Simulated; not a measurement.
## Field-gradient calculation, with input and output: LaAg2Ge2

LaAg2Ge2 (I4/mmm, 5 atoms in the cell), computed with DFT r2SCAN, scalar-relativistic, plane waves, PAW, no spin polarisation.

The structure derives from a Materials Project entry. Figures and captions count atoms from 1; the log counts them from 0 in places.

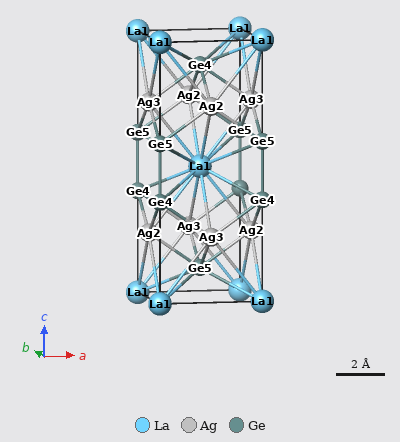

*The structure as given in the input (ball-and-stick view of the cell 2 times as large as that of the calculation, set on its symmetry axes, seen slightly off an axis; atoms are numbered from 1 in the order of the input).*

Input
```yaml
crystal:
  lattice:
    - [-2.1839440278, 2.1839440278, 5.4894722315]
    - [2.1839440278, -2.1839440278, 5.4894722315]
    - [2.1839440278, 2.1839440278, -5.4894722315]
  atoms:
    - { symbol: La, position: [0.0, 0.0, 0.0] }
    - { symbol: Ag, position: [0.75, 0.25, 0.5] }
    - { symbol: Ag, position: [0.25, 0.75, 0.5] }
    - { symbol: Ge, position: [0.3881668649, 0.3881668649, 0.0] }
    - { symbol: Ge, position: [0.6118331351, 0.6118331351, 0.0] }
basis:
  ecutwfc: 500
  ecutrho_ratio: 4
kpoints:
  mp_grid: { grid: [12, 12, 12] }
hamiltonian:
  xc: r2scan
scf:
  occupations: { method: gaussian, width: 0.05 }
output:
  forces: true
  stress: true
  eigenvalues: true
  efg:
    contact_densities: true
    quadrupole_moments_barn: { Ge: -0.196, La: 0.206 }
```

Launch command:
```bash
dft run input.yaml --threads 4 --pin off --max-ram 10240MiB --backend cpu --events-out ev --progress --plain --runs-dir out
```

What the program printed
```
basis.fft_grid_basis auto: the FFT boxes are laid along the combinations [[1, 0, 1], [0, 1, 1], [0, 0, 1]] of the cell's own vectors, 4.368, 4.368 and 6.299 Å long. The dense box has 32×32×48 points. Along the cell's own vectors, as sized, it would have 48×48×48, 2.25 times as many. Of the 16 symmetry operations that the crystal satisfies within crystal.symmetry.tolerance (time reversal apart; of a slab, those that keep its plane) the dense box along the cell's own vectors carries 16, and the one as laid loses 12 of those. basis.fft_grid_basis: typed keeps the cell's own vectors: state it where this run's energies or levels are differenced outside the engine with another run's, or held beside a run that keeps those vectors.
Ag, La: output.efg is read without spin–orbit coupling, which moves field gradients at and beside such atoms by some per cent and up to a factor of two; PAW files take it under magnetization.noncollinear and magnetization.spin_orbit
Engine: dft, x86_64-unknown-linux-gnu
Pseudopotentials: kind: paw
Pseudopotential: La, paw, valence charge 11, recommended cutoff 500 eV (meta_gga), La.paw
Pseudopotential: Ag, paw, valence charge 19, recommended cutoff 500 eV (meta_gga), Ag.paw
Pseudopotential: Ge, paw, valence charge 14, recommended cutoff 500 eV (meta_gga), Ge.paw
Functional definition: r2SCAN
  parameter k0 = 0.174
  parameter k1 = 0.065
  parameter a1 = 4.9479
  exchange = r2scan_x(k0 = k0, k1 = k1, a1 = a1)
  correlation = r2scan_c
Crystal: 5 atoms, lattice volume = 104.731 Å³
Basis set: ecut = 500 eV, 2645 PW (Γ), FFT grids on a1+a3, a2+a3, a3, exchange–correlation on 128×128×192 points (64 copies of the dense FFT grid, shifted against one another)
Bands: 47, of which v1, the nominal top of the filled ones, is band 39 counted from 1 (38 counted from 0)
Symmetry: 16 space group operations
Space group: I4/mmm (ITA 139), of the structure as read, at distance tolerance 4.7e-5 Å
k-points: 163 of 1728
Non-local potential: La, projectors of the file, l = 0: 3, l = 1: 2, l = 2: 2, l = 3: 3
Non-local potential: Ag, projectors of the file, l = 0: 3, l = 1: 2, l = 2: 2, l = 3: 1
Non-local potential: Ge, projectors of the file, l = 0: 2, l = 1: 2, l = 2: 3, l = 3: 1
PAW form: soft (Blöchl's): semilocal exchange-correlation on the pseudo side does not see the compensation charge
PAW frozen core: La, regenerated for the run's functional (the file was generated under x = pbe(κ = 0.804, μ = 0.2195149727645171), c = pbe(β = 0.06672455060314922))
PAW frozen core: Ag, regenerated for the run's functional (the file was generated under x = pbe(κ = 0.804, μ = 0.2195149727645171), c = pbe(β = 0.06672455060314922))
PAW frozen core: Ge, regenerated for the run's functional (the file was generated under x = pbe(κ = 0.804, μ = 0.2195149727645171), c = pbe(β = 0.06672455060314922))
PAW one-centre angular grid: La, 974 points (default); XC on 160 Gauss nodes
PAW one-centre angular grid: Ag, 590 points (default); XC on 160 Gauss nodes
PAW one-centre angular grid: Ge, 590 points (default); XC on 160 Gauss nodes
Initial density: superposition of atomic densities (neutral atoms: chi_scale 0, normalization atom), corrected by the library's trained network
Initial wavefunctions: pseudopotential atomic-orbital guess
Functional: x = r2scan, c = r2scan; τ floored in thin density (d = 2e-4 eV/Å³)
SCF iter   1: F=—  HF=-30080.911499 eV  |F-HF|=—  |Δ(HF+E_count)|=         —  Δρ=1.02e-2  dr2=2.22e-1  dr2_τ=9.44e-3  ethr=1.77e-3  ⟨swp⟩=6.1  Hψ=25253  notcnv=0  defer=2
preconditioner: auto → Kerker (q_TF=auto, 2.592 Å⁻¹)  [metal: Δε(μ)=0.015 eV  Ē_g=15.499 eV  σ=0.050 eV  W_gap=0.17  n_scr=32 (ndim 8)  ℏωp=27.9 eV  f_vac=0.000  D(μ)=1.08/eV (n_scr^D=2)]
SCF iter   2: F=—  HF=-30080.941690 eV  |F-HF|=—  |Δ(HF+E_count)|=   3.02e-2  Δρ=5.24e-3  dr2=7.56e-2  dr2_τ=1.42e-3  ethr=2.89e-4  ⟨swp⟩=3.2  Hψ=13896  notcnv=0  defer=438
SCF iter   3: F=—  HF=-30080.929618 eV  |F-HF|=—  |Δ(HF+E_count)|=   1.21e-2  Δρ=2.02e-3  dr2=1.24e-2  dr2_τ=2.22e-4  ethr=9.82e-5  ⟨swp⟩=3.6  Hψ=11332  notcnv=0  defer=430
SCF iter   4: F=—  HF=-30080.927971 eV  |F-HF|=—  |Δ(HF+E_count)|=   1.65e-3  Δρ=6.75e-4  dr2=6.85e-4  dr2_τ=2.82e-5  ethr=1.60e-5  ⟨swp⟩=3.0  Hψ=13642  notcnv=0  defer=416
SCF iter   5: F=—  HF=-30080.927978 eV  |F-HF|=—  |Δ(HF+E_count)|=   7.49e-6  Δρ=3.10e-4  dr2=1.42e-4  dr2_τ=4.17e-6  ethr=8.89e-7  ⟨swp⟩=2.8  Hψ=14177  notcnv=0  defer=417
SCF iter   6: F=—  HF=-30080.927975 eV  |F-HF|=—  |Δ(HF+E_count)|=   3.12e-6  Δρ=1.26e-4  dr2=2.08e-5  dr2_τ=9.14e-7  ethr=1.84e-7  ⟨swp⟩=2.9  Hψ=13351  notcnv=0  defer=413
SCF iter   7: F=—  HF=-30080.927994 eV  |F-HF|=—  |Δ(HF+E_count)|=   1.89e-5  Δρ=3.85e-5  dr2=3.46e-6  dr2_τ=6.67e-8  ethr=2.70e-8  ⟨swp⟩=2.0  Hψ=12693  notcnv=0  defer=412
SCF iter   8: F=—  HF=-30080.927994 eV  |F-HF|=—  |Δ(HF+E_count)|=   1.05e-7  Δρ=1.22e-5  dr2=5.99e-7  dr2_τ=8.52e-9  ethr=4.49e-9  ⟨swp⟩=2.0  Hψ=11766  notcnv=0  defer=412
SCF iter   9: F=-30080.927994 eV  HF=-30080.927994 eV  |F-HF|=4.46e-8  |Δ(HF+E_count)|=   3.39e-8  Δρ=3.87e-6  dr2=7.07e-8  dr2_τ=2.15e-10  ethr=1.30e-10  ⟨swp⟩=9.1  Hψ=35620  notcnv=0
SCF 1 converged in 9 iterations: F = -30080.927994 eV  dr2 = 7.07e-8
  greatest PAW one-centre occupation: 1.000 electrons in one spin orbital (limit 2), on the Ag atom at site 2 (counted from 0), in its partial waves of l = 1
SCF converged after 9 iterations
Free energy (F): -30080.927994 eV
Harris-Foulkes:  -30080.927994 eV  (|F-HF|=4.46e-8)
Internal energy: -30080.926293 eV  (E = F + TS)
E sigma→0 (E₀):  -30080.927144 eV
Entropy (-TS):   -0.001700 eV (-0.340 meV/atom)
Fermi energy:    13.664180 eV
--- Per-component energies (eV) ---
  E_band       = -857.199943
  E_kinetic    = 1468.652404
  E_local      = -10848.585578  (includes V_loc(G=0)·N_el)
  E_nonlocal   = 1093.908696
  E_hartree    = 4882.154377
  E_xc         = -628.826496
  E_vxc        = -825.035346  (∫ρ·V_xc dr)
  E_paw        = -17348.269646  (= ΣΔE_a)
  E_vpaw       = -1564.665319  (= ΣTr[D̂ρ^β])
  E_aug_tail   = 0.000146  (compensation charges beyond the density's cutoff)
  E_vtau       = 54.232191  (kinetic-family band-sum trace: ∫τ·v_τ [+ j·A + Jᵃ·Aᵃ] dr)
  E_ewald      = -8696.838555
  E_core_change = -3.121641  (= ΣΔE_core)
  E_smearing   = -0.001700  (= −TS)
  E_closure    = 0.000000  (closes the sum)
  Σ components = -30080.927994   (vs F -30080.927994, Δ=0.00e0)
--- Forces (eV/Å), atoms counted from 1 ---
  atom   1  La     0.00000000     0.00000000     0.00000000
  atom   2  Ag     0.00000000     0.00000000     0.00000000
  atom   3  Ag    -0.00000000    -0.00000000    -0.00000000
  atom   4  Ge     0.00000000    -0.00000000     0.00873141
  atom   5  Ge    -0.00000000    -0.00000000    -0.00873141
  max |Σ_I F_I| component: 2.08e-17 eV/Å
--- Stress (GPa, compression-positive) ---
       -0.014728      -0.000000       0.000000
       -0.000000      -0.014728      -0.000000
       -0.000000      -0.000000       0.036811
  P = ⅓ Tr σ = 0.0025 GPa (0.025 kbar)
--- PAW observables at the nuclei: V_zz in 10²¹ V/m², potentials from the cell's mean, atoms counted from 1 ---
  atom   1  La V_zz =    +3.682900   η = 0.0000   by run symmetry: allowed   C_q = +18.3447 MHz
            electrostatic potential = -9876.622974 V   contact ρ = 2245786.633612 e/Å³
  atom   2  Ag V_zz =    -3.388165   η = 0.0000   by run symmetry: allowed
            electrostatic potential = -7479.589838 V   contact ρ = 947789.781917 e/Å³
  atom   3  Ag V_zz =    -3.388165   η = 0.0000   by run symmetry: allowed
            electrostatic potential = -7479.589838 V   contact ρ = 947789.781917 e/Å³
  atom   4  Ge V_zz =    +6.117392   η = 0.0000   by run symmetry: allowed   C_q = -28.9919 MHz
            electrostatic potential = -4328.344242 V   contact ρ = 210066.094598 e/Å³
  atom   5  Ge V_zz =    +6.117392   η = 0.0000   by run symmetry: allowed   C_q = -28.9919 MHz
            electrostatic potential = -4328.344242 V   contact ρ = 210066.094598 e/Å³
--- Band table (eV; the first three rows and the last of 163) ---
  k-point 0: bands = ["-81.4972", "-81.4928", "-44.1130", "-44.1130", "-44.1059", "-44.0987", "-44.0760", "-44.0760", "-20.4519", "-11.4646", "-11.3705", "-11.3705", "-11.2822", "-11.2793", "-11.2728", "-11.2728", "-11.2707", "-11.2645", "-11.2249", "-3.8064", "-3.6526", "-3.6526", "2.4614", "5.2211", "7.0400", "7.5747", "7.7018", "7.7018", "8.6831", "8.6831", "8.8099", "9.0215", "9.1382", "9.5868", "9.7023", "12.2416", "12.2416", "13.2258", "13.8458", "13.8458", "15.3287", "15.7586", "15.7821", "15.8400", "15.8400", "16.3146", "16.3480"]
  k-point 1: bands = ["-81.4971", "-81.4930", "-44.1133", "-44.1103", "-44.1056", "-44.0989", "-44.0788", "-44.0758", "-20.4503", "-11.4646", "-11.3706", "-11.3705", "-11.2820", "-11.2796", "-11.2730", "-11.2728", "-11.2705", "-11.2647", "-11.2247", "-3.8023", "-3.6771", "-3.6653", "2.5698", "5.2299", "7.1316", "7.5651", "7.7133", "7.7571", "8.4820", "8.6856", "8.7842", "9.0915", "9.1978", "9.5422", "9.5715", "12.0371", "12.3582", "12.8754", "13.2958", "14.3219", "15.4803", "15.7576", "15.7885", "15.8285", "15.8346", "15.9931", "16.4050"]
  k-point 2: bands = ["-81.4967", "-81.4934", "-44.1140", "-44.1050", "-44.1030", "-44.0996", "-44.0863", "-44.0752", "-20.4459", "-11.4644", "-11.3708", "-11.3706", "-11.2815", "-11.2800", "-11.2734", "-11.2727", "-11.2698", "-11.2651", "-11.2242", "-3.7913", "-3.7350", "-3.6999", "2.8390", "5.2549", "7.3132", "7.5183", "7.8614", "7.9155", "8.2431", "8.6584", "8.7326", "8.9684", "9.1212", "9.3868", "9.4870", "11.6839", "12.4641", "12.5591", "12.5620", "15.0006", "15.6859", "15.7522", "15.7945", "15.7979", "15.8204", "15.8901", "16.5565"]
  k-point 162: bands = ["-81.4972", "-81.4928", "-44.1130", "-44.1130", "-44.1059", "-44.0987", "-44.0760", "-44.0760", "-20.4513", "-11.4648", "-11.3712", "-11.3712", "-11.2840", "-11.2777", "-11.2721", "-11.2721", "-11.2690", "-11.2661", "-11.2244", "-3.8471", "-3.6502", "-3.6502", "3.0570", "4.3168", "7.1830", "7.5799", "7.6352", "7.6352", "8.0146", "8.6257", "8.6257", "8.6596", "9.1381", "9.7023", "12.1567", "12.1567", "12.7919", "13.4944", "14.6557", "15.3970", "15.3970", "15.4412", "15.5805", "15.5805", "15.7820", "16.0611", "16.0611"]
```

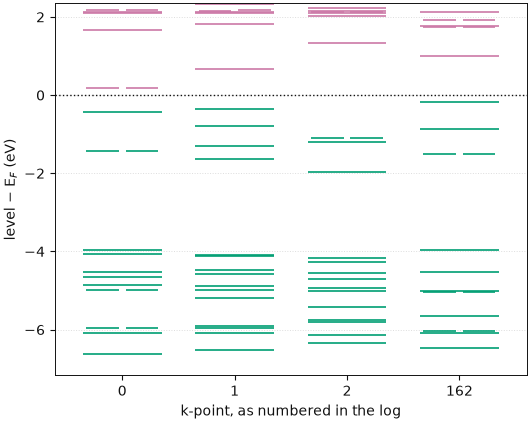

*Kohn–Sham levels near the Fermi level (dotted) at the few k-points that the log prints; levels within 0.02 eV of each other stand side by side.*

The system is metallic on the full mesh.

Results in brief

```tsv
quantity	value
outcome	converged
space group (tolerance 0.01 Å)	I4/mmm (139)
electrons treated	77
free energy	−30080.9280 eV
Fermi energy	13.664 eV
gap on the k-point mesh	none (metallic)
pressure	0.00 GPa
field gradient V_zz (10²¹ V/m²)	La 3.68, Ag −3.39, Ag −3.39, Ge 6.12, Ge 6.12
largest force (length of the vector)	0.009 eV/Å
hardware	4 threads of Intel Xeon @ 2.70GHz, 189 GiB of memory available, shared host
wall time	30 s (CPU time 1.8 min)
peak memory	1.2 GiB
```

Remarks

Warnings of the run: the field gradients leave out spin–orbit coupling.
